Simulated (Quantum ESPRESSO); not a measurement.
## As K-edge XANES of SrAs2O6 (P-31m)

Aim: the near-edge shape at the As K edge of SrAs2O6 (P-31m), and what the core hole does to it.

Method: X-ray absorption near-edge structure, plane-wave PAW LDA, one-electron final states by a Lanczos continued fraction, in Quantum ESPRESSO 7.5.

## Step 1: The structure

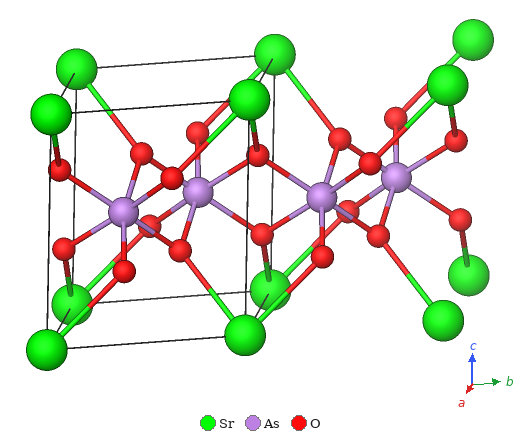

The starting structure, seen slightly off an axis (strontium green, arsenic purple, oxygen red). 1×2×1 cells are drawn. Some periodic images of atoms are drawn too.

## Step 2: Ground state of the crystal

The ground state comes first: it tells whether the system has a gap, which decides how the excited electron is treated.

scf.in

```
&control
   calculation='scf', prefix='x', pseudo_dir='../pp', outdir='tmp', tprnfor=.true.
/
&system
   ibrav=0, nat=9, ntyp=4, nbnd=34
   ecutwfc=47, ecutrho=360
   occupations='smearing', smearing='mv', degauss=0.015
/
&electrons
   conv_thr=9.0e-08, electron_maxstep=120
   mixing_beta=0.5
/
ATOMIC_SPECIES
Sr 1.0 Sr.lda-spn-kjpaw.UPF
As3 1.0 As.lda-nx-kjpaw.UPF
As 1.0 As.lda-nx-kjpaw.UPF
O 1.0 O.lda-n-kjpaw.UPF
CELL_PARAMETERS angstrom
  4.87850429 0.00000000 0.00000000
  -2.43925215 4.22490865 0.00000000
  0.00000000 0.00000000 5.45107397
ATOMIC_POSITIONS crystal
Sr   0.00000000 0.00000000 0.00000000
As3  0.66666667 0.33333333 0.50000000
As   0.33333333 0.66666667 0.50000000
O    0.61644588 0.00000000 0.69059964
O    0.38355412 0.00000000 0.30940036
O    0.61644588 0.61644588 0.30940036
O    0.38355412 0.38355412 0.69059964
O    0.00000000 0.38355412 0.30940036
O    0.00000000 0.61644588 0.69059964
K_POINTS automatic
6 6 5 0 0 0
```

Sr.lda-spn-kjpaw.ld1.in

```
&input
   title='Sr', zed=38., rel=1, iswitch=3, dft='PZ',
   config='[Kr] 5s2 5p0 4d-1'
/
&inputp
   file_pseudopw='Sr.lda-spn-kjpaw.UPF', author='',
   lpaw=.true.,
   pseudotype=3,
   lloc=-1,
   rcloc=1.9,
   which_augfun='PSQ',
   rmatch_augfun_nc=.true.,
   nlcc=.true.,
   new_core_ps=.true.,
   rcore=1.2,
   tm=.true.,
   lgipaw_reconstruction=.true., use_paw_as_gipaw=.true.
/
6
4S  1  0  2.00  0.00  1.30  1.50  0.0
5S  2  0  2.00  0.00  1.30  1.50  0.0
4P  2  1  6.00  0.00  1.40  1.60  0.0
5P  3  1  0.00  0.00  1.40  1.60  0.0
4D  3  2  0.00  0.05  1.20  1.70  0.0
4D  3  2  0.00  1.00  1.20  1.70  0.0
```

As.lda-nx-kjpaw.ld1.in

```
&input
   title='As', zed=33., rel=1, iswitch=3, dft='PZ',
   config='[Ar] 4s2 4p3 3d10 4d-1'
/
&inputp
   file_pseudopw='As.lda-nx-kjpaw.UPF', author='',
   lpaw=.true.,
   pseudotype=3,
   lloc=2,
   which_augfun='PSQ',
   rmatch_augfun_nc=.true.,
   nlcc=.true.,
   new_core_ps=.true.,
   rcore=1.5,
   tm=.true.,
   lgipaw_reconstruction=.true., use_paw_as_gipaw=.true.
/
5
4S  1  0  2.00  0.00  1.60  1.80  0.0
4S  1  0  0.00  0.40  1.60  1.80  0.0
4P  2  1  3.00  0.00  1.60  2.00  0.0
4P  2  1  0.00  2.00  1.60  2.00  0.0
4D  3  2  -2.00  0.50  2.00  2.00  0.0
```

O.lda-n-kjpaw.ld1.in

```
&input
   title='O', zed=8., rel=1, iswitch=3, dft='PZ',
   config='[He] 2s2 2p4'
/
&inputp
   file_pseudopw='O.lda-n-kjpaw.UPF', author='',
   lpaw=.true.,
   pseudotype=3,
   lloc=-1,
   rcloc=1.1,
   which_augfun='PSQ',
   rmatch_augfun_nc=.true.,
   nlcc=.true.,
   new_core_ps=.true.,
   rcore=0.7,
   tm=.true.,
   lgipaw_reconstruction=.true., use_paw_as_gipaw=.true.
/
4
2S  1  0  2.00  0.00  1.00  1.30  0.0
2S  1  0  0.00  1.00  1.00  1.30  0.0
2P  2  1  4.00  0.00  0.90  1.35  0.0
2P  2  1  0.00  0.05  0.90  1.35  0.0
```

The run is started by

```console
$ OMP_NUM_THREADS=1 mpirun --oversubscribe --bind-to none -np 4 pw.x -nk 4 -in scf.in > scf.out
```

Output:

```text
     [... banner and references ...]
using ibrav=0 with symmetry is DISCOURAGED, use correct ibrav instead

     G-vector sticks info
     --------------------

     Using Slab Decomposition

     bravais-lattice index     =            0
     lattice parameter (alat)  =       9.2190  a.u.
     unit-cell volume          =     758.1981 (a.u.)^3
     number of atoms/cell      =            9
     number of atomic types    =            4
     number of electrons       =        56.00
     number of Kohn-Sham states=           34
     kinetic-energy cutoff     =      47.0000  Ry
     charge density cutoff     =     360.0000  Ry
     scf convergence threshold =      9.0E-08
     mixing beta               =       0.5000
     number of iterations used =            8  plain     mixing
     Exchange-correlation= SLA  PZ   NOGX NOGC
                           (   1   1   0   0   0   0   0)

     celldm(1)=   9.219037  celldm(2)=   0.000000  celldm(3)=   0.000000
     celldm(4)=   0.000000  celldm(5)=   0.000000  celldm(6)=   0.000000

     crystal axes: (cart. coord. in units of alat)
               a(1) = (   1.000000   0.000000   0.000000 )
               a(2) = (  -0.500000   0.866025   0.000000 )
               a(3) = (   0.000000   0.000000   1.117366 )

     reciprocal axes: (cart. coord. in units 2 pi/alat)
               b(1) = (  1.000000  0.577350 -0.000000 )
               b(2) = (  0.000000  1.154701  0.000000 )
               b(3) = (  0.000000 -0.000000  0.894962 )

     PseudoPot. #1 for Sr:     Pseudo is Projector augmented-wave + core cor, Zval = 10.0

     PseudoPot. #2 for As:     Pseudo is Projector augmented-wave + core cor, Zval =  5.0

     PseudoPot. #3 for As:     Pseudo is Projector augmented-wave + core cor, Zval =  5.0

     ../pp/O.lda-n-kjpaw.UPF
     Pseudo is Projector augmented-wave + core cor, Zval =  6.0
     Shape of augmentation charge: PSQ
     Using radial grid of 1095 points,  4 beta functions with:
                l(1) =   0
                l(2) =   0
                l(3) =   1
                l(4) =   1
     Q(r) pseudized with 0 coefficients

     atomic species   valence    mass     pseudopotential
     Sr               10.00     1.00000     Sr( 1.00)
     As3               5.00     1.00000     As( 1.00)
     As                5.00     1.00000     As( 1.00)
     O                 6.00     1.00000     O ( 1.00)

      6 Sym. Ops. (no inversion) found

   Cartesian axes

     site n.     atom                  positions (alat units)
         1        Sr     tau(   1) = (   0.0000000   0.0000000   0.0000000  )
         2        As3    tau(   2) = (   0.5000000   0.2886751   0.5586829  )
         3        As     tau(   3) = (  -0.0000000   0.5773503   0.5586829  )
         4        O      tau(   4) = (   0.6164459   0.0000000   0.7716524  )
         5        O      tau(   5) = (   0.3835541   0.0000000   0.3457134  )
         6        O      tau(   6) = (   0.3082229   0.5338578   0.3457134  )
         7        O      tau(   7) = (   0.1917771   0.3321676   0.7716524  )
         8        O      tau(   8) = (  -0.1917771   0.3321676   0.3457134  )
         9        O      tau(   9) = (  -0.3082229   0.5338578   0.7716524  )

     number of k points=    27  Marzari-Vanderbilt smearing, width (Ry)=  0.0150
                       cart. coord. in units 2pi/alat
        k(    1) = (   0.0000000   0.0000000   0.0000000), wk =   0.0111111
        k(    2) = (   0.0000000   0.0000000   0.1789924), wk =   0.0222222
        k(    3) = (   0.0000000   0.0000000   0.3579848), wk =   0.0222222
        k(    4) = (   0.0000000   0.1924501   0.0000000), wk =   0.0666667
        k(    5) = (   0.0000000   0.1924501   0.1789924), wk =   0.1333333
[...]
k(   25) = (  -0.1666667  -0.4811252   0.3579848), wk =   0.1333333
        k(   26) = (  -0.3333333  -0.5773503   0.1789924), wk =   0.0222222
        k(   27) = (  -0.3333333  -0.5773503   0.3579848), wk =   0.0222222

     Dense  grid:    87453 G-vectors     FFT dimensions: (  60,  60,  64)

     Smooth grid:    33003 G-vectors     FFT dimensions: (  45,  45,  45)

     Initial potential from superposition of free atoms

     starting charge      55.9932, renormalised to      56.0000
     Starting wfcs are   40 randomized atomic wfcs
     Checking if some PAW data can be deallocated...

     per-process dynamical memory:    83.1 Mb

     Self-consistent Calculation

     iteration #  1     ecut=    47.00 Ry     beta= 0.50
     Davidson diagonalization with overlap
     ethr =  1.00E-02,  avg # of iterations =  4.5

     total energy              =    -835.90601683 Ry
     estimated scf accuracy    <       2.53283635 Ry

     iteration #  2     ecut=    47.00 Ry     beta= 0.50
     Davidson diagonalization with overlap
     ethr =  4.52E-03,  avg # of iterations =  4.1

     total energy              =    -836.93954589 Ry
     estimated scf accuracy    <       0.57246464 Ry

     iteration #  3     ecut=    47.00 Ry     beta= 0.50
     Davidson diagonalization with overlap
     ethr =  1.02E-03,  avg # of iterations =  4.9

     total energy              =    -836.97650609 Ry
     estimated scf accuracy    <       0.07856891 Ry

     iteration #  4     ecut=    47.00 Ry     beta= 0.50
     Davidson diagonalization with overlap
     ethr =  1.40E-04,  avg # of iterations = 13.2

     total energy              =    -837.03284763 Ry
     estimated scf accuracy    <       0.14965614 Ry

     iteration #  5     ecut=    47.00 Ry     beta= 0.50
     Davidson diagonalization with overlap
     ethr =  1.40E-04,  avg # of iterations =  4.0

     total energy              =    -837.03651657 Ry
     estimated scf accuracy    <       0.01795338 Ry

[...]
total energy              =    -837.05539387 Ry
[...]
iteration # 16     ecut=    47.00 Ry     beta= 0.50
     Davidson diagonalization with overlap
     ethr =  6.38E-10,  avg # of iterations =  3.3

     total energy              =    -837.05539392 Ry
     estimated scf accuracy    <       0.00000021 Ry

     iteration # 17     ecut=    47.00 Ry     beta= 0.50
     Davidson diagonalization with overlap
     ethr =  3.83E-10,  avg # of iterations =  1.9

     total energy              =    -837.05539387 Ry
     estimated scf accuracy    <       0.00000014 Ry

     iteration # 18     ecut=    47.00 Ry     beta= 0.50
     Davidson diagonalization with overlap
     ethr =  2.58E-10,  avg # of iterations =  3.4

     End of self-consistent calculation

          k = 0.0000 0.0000 0.0000 (  4085 PWs)   bands (ev):

   -25.9589 -15.2304 -11.9784 -11.9346 -11.9346 -10.5892 -10.5892  -7.9298
    -7.9298  -7.8229  -6.2239  -1.3958  -0.9595   0.1600   0.1600   0.5530
     0.5530   3.4720   3.5802   3.5802   4.2735   4.8056   4.8056   4.8490
     4.9020   4.9020   5.0451   5.0451   8.8911  10.4969  13.0377  13.4922
    13.7629  13.7629

     [... bands of 26 further k-points ...]

     the Fermi energy is     6.9377 ev

!    total energy              =    -837.05539388 Ry
     total all-electron energy =    -16281.533712 Ry
     estimated scf accuracy    <       0.00000001 Ry
     smearing contrib. (-TS)   =       0.00000000 Ry
     internal energy E=F+TS    =    -837.05539388 Ry

     The total energy is F=E-TS. E is the sum of the following terms:
     one-electron contribution =     -82.57913306 Ry
     hartree contribution      =      76.81265153 Ry
     xc contribution           =     -85.95995610 Ry
     ewald contribution        =    -208.87080588 Ry
     one-center paw contrib.   =    -536.45815037 Ry

     convergence has been achieved in  18 iterations

     Forces acting on atoms (cartesian axes, Ry/au):

     atom    1 type  1   force =     0.00000000    0.00000000    0.00000000
     atom    2 type  2   force =     0.00000000    0.00000000    0.00000000
     atom    3 type  3   force =     0.00000000    0.00000000    0.00000000
     atom    4 type  4   force =     0.01492738    0.00000009    0.02429077
     atom    5 type  4   force =    -0.01492738    0.00000009   -0.02429077
     atom    6 type  4   force =     0.00746377    0.01292745   -0.02429077
     atom    7 type  4   force =    -0.00746361   -0.01292754    0.02429077
     atom    8 type  4   force =     0.00746361   -0.01292754   -0.02429077
     atom    9 type  4   force =    -0.00746377    0.01292745    0.02429077

     Total force =     0.069837     Total SCF correction =     0.000206

     XML data file, charge density, pseudopotentials, collected wavefunctions

=------------------------------------------------------------------------------=
   JOB DONE.
=------------------------------------------------------------------------------=
```

Wall time 57 s (4 MPI ranks of Intel Xeon Platinum 8488C (Sapphire Rapids), shared host); peak memory 0.2 GiB.

Absorbing atoms carry a label of their own (element plus a letter or digit), as the spectrum program needs them as separate species.

The mesh shows a gap of 3.53 eV, so the hole is first treated in a charged cell, without the excited electron.

## Step 3: Spectrum without a core hole, As atom 2

Without a hole the spectrum is the empty density of states of the right symmetry on the absorber, weighted by matrix elements. It needs only the small cell and serves as the baseline.

The absorber has 6 O at 1.84 Å (distorted octahedral, site symmetry 32).

xspectra.in

```
&input_xspectra
   calculation='xanes_dipole', edge='K'
   prefix='x', outdir='tmp', xiabs=2, xe0=7.1269
   xonly_plot=.false., x_save_file='xanes.sav'
   xniter=3000, xcheck_conv=20, xerror=0.005
   xcoordcrys=.false., xepsilon(1)=1, xepsilon(2)=0, xepsilon(3)=0
/
&plot
   xnepoint=501, xemin=-10, xemax=70, terminator=.true., cut_occ_states=.true.
   xgamma=0.4
/
&pseudos
   filecore='../As.wfc'
/
&cut_occ
   cut_desmooth=0.1, cut_stepl=0.05, cut_stepu=0.05, cut_ierror=1e-5
/
4 4 4 0 0 0
```

The run is started by

```console
$ OMP_NUM_THREADS=1 mpirun --oversubscribe --bind-to none -np 4 xspectra.x -nk 4 -in xspectra.in > xspectra.out
```

Output:

```text
     [... banner and references ...]
Reading input_file

     calculation: xanes_dipole

     xepsilon  [cartesian coordinates]:   1.000000   0.000000   0.000000

     xonly_plot: FALSE
        => complete calculation: Lanczos + spectrum plot

     filecore (core-wavefunction file): ../As.wfc

     main plot parameters:
        cut_occ_states: TRUE
        gamma_mode:  constant
        -> using xgamma [eV]:  0.40
        xemin [eV]: -10.00
        xemax [eV]:  70.00
        xnepoint:  501
        xe0 [eV]:   7.126900 (energy zero read in input file)

[...]
x_save_file name:
     ->  xanes.sav
     x_save_file version:  2

     ... End STEP 1 ...

     ... Begin STEP 2 ...

     The spectrum is calculated using the following parameters:
        xe0 [eV]:    7.1269
        the occupied states are elimintate from the spectrum
        xemin [eV]: -10.00
        xemax [eV]:  70.00
        xnepoint:  501
        constant broadening parameter [eV]:    0.400
        Core level energy [eV]: -0.1187E+05
         (from electron binding energy of neutral atoms in X-ray data booklet)

     Cross-section successfully written in xanes.dat

     ... End STEP 2 ...

                                END JOB XSpectra
```

The job ended after 57 s (4 MPI ranks; peak memory 0.15 GiB; 3.7 min of CPU time).

The core hole lives too briefly for so narrow a line (tabulated full width 2.1 eV). The run keeps xgamma small, and the tables are broadened afterwards: Lorentzian half width 1.07 eV up to 4 eV, rising linearly to 1.75 eV at 25 eV (not a setting of the program: the run's 0.4 eV curve was folded afterwards with a further Lorentzian).

The As K spectrum, As atom 2, no core hole (energy from the lowest empty level; intensity scaled to a mean of 1 over the first 20 eV; folded afterwards to Lorentzian half width 1.07 eV up to 4 eV, rising linearly to 1.75 eV at 25 eV; the points at xe0, where the cut of filled states can leave a spike, are interpolated; polarised curves are means over the symmetry-equivalent atoms):

| E (eV) | isotropic | ε ⊥ c | ε ∥ c |
| --- | --- | --- | --- |
| -2.0 | 0.10 | 0.09 | 0.10 |
| -0.5 | 0.14 | 0.14 | 0.14 |
| 1.0 | 0.22 | 0.22 | 0.22 |
| 2.5 | 0.43 | 0.42 | 0.45 |
| 4.0 | 1.09 | 1.03 | 1.21 |
| 5.5 | 1.85 | 1.80 | 1.94 |
| 7.0 | 2.56 | 2.81 | 2.07 |
| 8.5 | 2.24 | 2.17 | 2.37 |
| 10.0 | 1.35 | 1.19 | 1.67 |
| 11.5 | 0.83 | 0.85 | 0.81 |
| 13.0 | 0.64 | 0.69 | 0.54 |
| 14.5 | 0.59 | 0.65 | 0.48 |
| 16.0 | 0.53 | 0.55 | 0.51 |
| 17.5 | 0.47 | 0.46 | 0.50 |
| 19.0 | 0.44 | 0.42 | 0.46 |
| 20.5 | 0.42 | 0.40 | 0.45 |
| 22.0 | 0.41 | 0.40 | 0.44 |
| 23.5 | 0.44 | 0.44 | 0.44 |
| 25.0 | 0.46 | 0.48 | 0.43 |
| 26.5 | 0.53 | 0.56 | 0.46 |
| 28.0 | 0.62 | 0.65 | 0.56 |
| 29.5 | 0.62 | 0.64 | 0.59 |
| 31.0 | 0.52 | 0.53 | 0.51 |

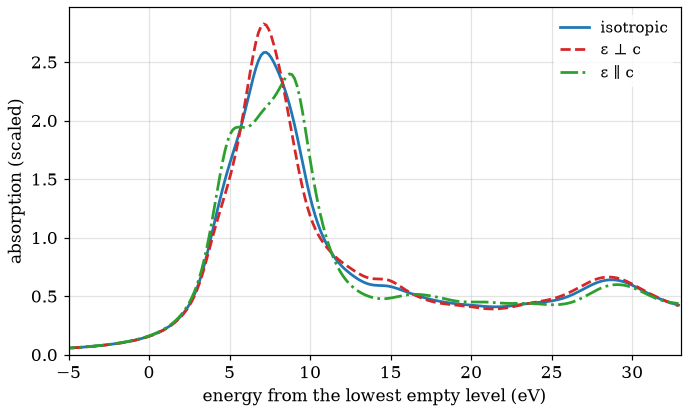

The As K edge, As atom 2, no core hole: main maxima at 7.3 and 28.7 eV.

Main maxima below 30 eV (height): 7.3 eV (2.58) and 28.7 eV (0.64). A K edge sees empty p states on the absorber.

## Step 4: Cell without a hole, the energy reference

The photon energy needs a difference of total energies, so the cell and mesh of the coming hole run are first run without a hole.

scf.in, as its differences from that of step 2:

```diff
@@ -4,5 +4,5 @@
 &system
-   ibrav=0, nat=9, ntyp=4, nbnd=34
+   ibrav=0, nat=9, ntyp=3, nbnd=32
    ecutwfc=47, ecutrho=360
-   occupations='smearing', smearing='mv', degauss=0.015
+   occupations='fixed'
 /
@@ -14,3 +14,2 @@
 Sr 1.0 Sr.lda-spn-kjpaw.UPF
-As3 1.0 As.lda-nx-kjpaw.UPF
 As 1.0 As.lda-nx-kjpaw.UPF
@@ -23,3 +22,3 @@
 Sr   0.00000000 0.00000000 0.00000000
-As3  0.66666667 0.33333333 0.50000000
+As   0.66666667 0.33333333 0.50000000
 As   0.33333333 0.66666667 0.50000000
@@ -32,2 +31,2 @@
 K_POINTS automatic
-6 6 5 0 0 0
+4 4 4 0 0 0
```

The run is started by

```console
$ OMP_NUM_THREADS=1 mpirun --oversubscribe --bind-to none -np 4 pw.x -nk 4 -in scf.in > scf.out
```

Output:

```text
     [... banner and references ...]
[banner, memory and clock lines left out]
using ibrav=0 with symmetry is DISCOURAGED, use correct ibrav instead

     G-vector sticks info

     bravais-lattice index     =            0
     lattice parameter (alat)  =       9.2190  a.u.
     unit-cell volume          =     758.1981 (a.u.)^3
     number of atoms/cell      =            9
     number of atomic types    =            3
     number of electrons       =        56.00
[...]
Forces acting on atoms (cartesian axes, Ry/au):

     atom    1 type  1   force =    -0.00000000   -0.00000000    0.00000000
     atom    2 type  2   force =     0.00000000    0.00000000    0.00000000
     atom    3 type  2   force =    -0.00000000   -0.00000000    0.00000000
[...]
atom    8 type  3   force =     0.00745807   -0.01291775   -0.02426875
     atom    9 type  3   force =    -0.00745807    0.01291775    0.02426875

     Total force =     0.069777     Total SCF correction =     0.000289

     XML data file, charge density, pseudopotentials, collected wavefunctions
[key lines of the parts left out:]
!    total energy              =    -837.05536324 Ry
convergence has been achieved in  14 iterations
```

Run time: 24 s. Hardware: 4 MPI ranks; peak memory 0.18 GiB.

Reference energy: -221521.551 eV with the cores included.

(Continued in part 2 of 3.)

[Banner, clock and machine lines of the logs are left out without a mark of their own.]

[Logs are printed without paths, hosts, clocks, repeated set-up lines and the standing remarks that a program may print on its own settings, such as how far it seeks lower states.]

[Hosts, paths, dates, database ids (printed as entryN), source tags and the programs' standing remarks are cut or masked in the printed files.]

[Lists of maxima count a maximum above −3 eV only where it reaches 4 % of the highest in the window and stands out from its surroundings by 2 % of it (1.5 % where it reaches 55 %); shoulders and weaker maxima are passed over, and of the rest the first, up to two pre-edge ones and the few strongest are named.]
